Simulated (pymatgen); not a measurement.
# X-ray and neutron powder patterns of ZnF₂

ZnF₂ in the tetragonal space group P4₂/mnm, a = 4.705 Å and c = 3.134 Å. The two patterns below are simulations from the same structure, for X-rays of 0.1173 Å and neutrons of 2.41 Å (without magnetic scattering). The axis Q = 4π sin θ/λ doesn’t depend on the wavelength, so lines of the same planes stand at the same place.

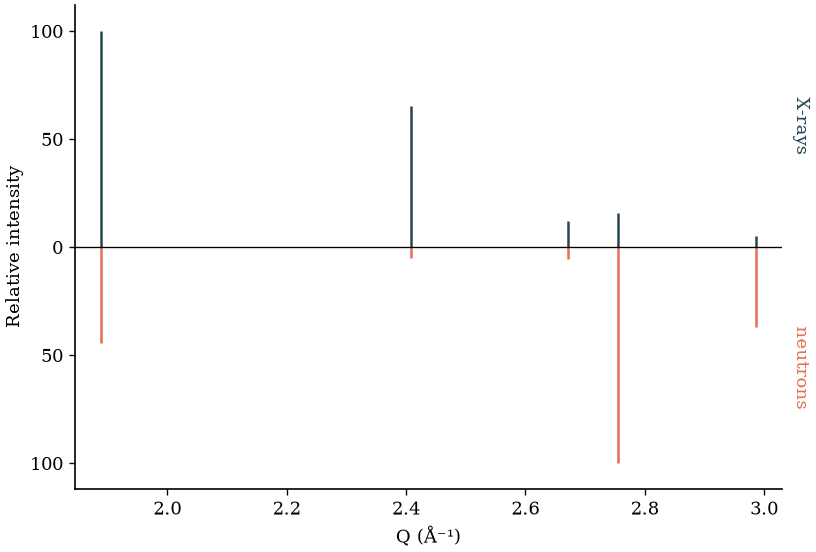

In the range that both cover, (110) (d = 3.327 Å) is the strongest line with X-rays and (111) (d = 2.281 Å) with neutrons. (111) goes from 16 % with X-rays to 100 % with neutrons. (101) goes from 65 % with X-rays to 5 % with neutrons. X-rays scatter from electrons, so Zn with 30 of them outweighs F with 9, and the atoms' scattering falls off towards high Q. Neutrons scatter from nuclei, without such a fall-off, and with scattering lengths that have nothing to do with the number of electrons: 5.7 fm for Zn and 5.7 fm for F. Both patterns are scaled to their strongest line in the range shown; lines under about 1 % are missing.

Measured cost of the runs behind these results (pymatgen, ZnF2), all on 1 thread of Arm Neoverse N1, shared host:

| run | wall time |
| --- | --- |
| X-ray powder pattern | 2.4 s |
| neutron powder pattern | 2.3 s |
